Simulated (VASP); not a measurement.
# BaCd₂As₂: density of states

BaCd₂As₂ (space group P3̄m1, No. 164); a = 4.502 Å and c = 7.625 Å. Computed with PBEsol in VASP (10 × 10 × 5 k-points). The cell was relaxed with PBEsol. Zero is the top of the valence band.

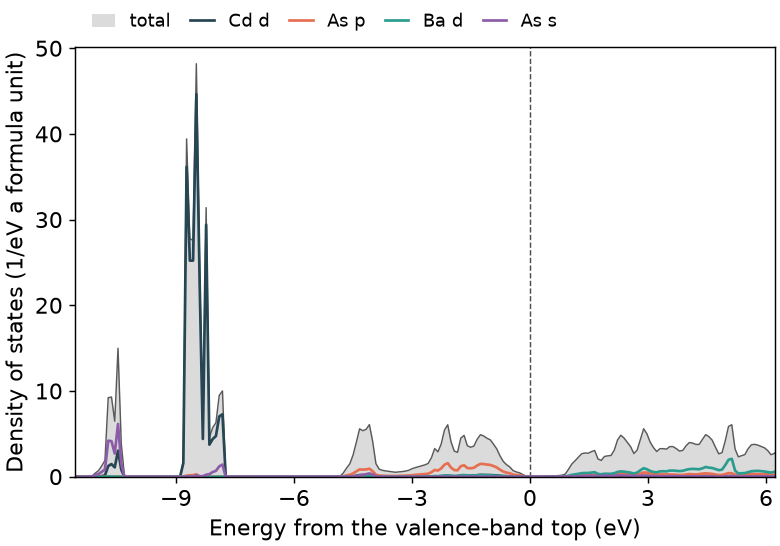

On the mesh of the run the filled and the empty states are 0.22 eV apart. From about −4.7 eV up to zero the filled states follow one another without a break and hold 12 electrons a formula unit. Below them, between −8.8 and −7.8 eV, lie states for 20 electrons: mostly Cd d (about 90 %). PBEsol puts such filled d levels too high, by one to three eV. The next group, from −11.1 to −10.4 eV, holds 4 electrons: mainly As s (about 45 %). The run's other 8 electrons a formula unit lie deeper. Gaps from PBEsol tend to fall short of measured ones. Just above the gap the states are so sparse that the curve seems empty up to about 0.9 eV. Shares are parts of the total, and like the curves by orbital they count only what lies inside spheres round the atoms. Spin–orbit coupling isn't included.

Measured cost: 25 s on 4 MPI ranks of Intel Xeon 6975P-C (Granite Rapids), shared host (VASP, SCF and DOS, PBEsol, BaCd2As2, 5 atoms, k-mesh 10×10×5, cutoff 400 eV).
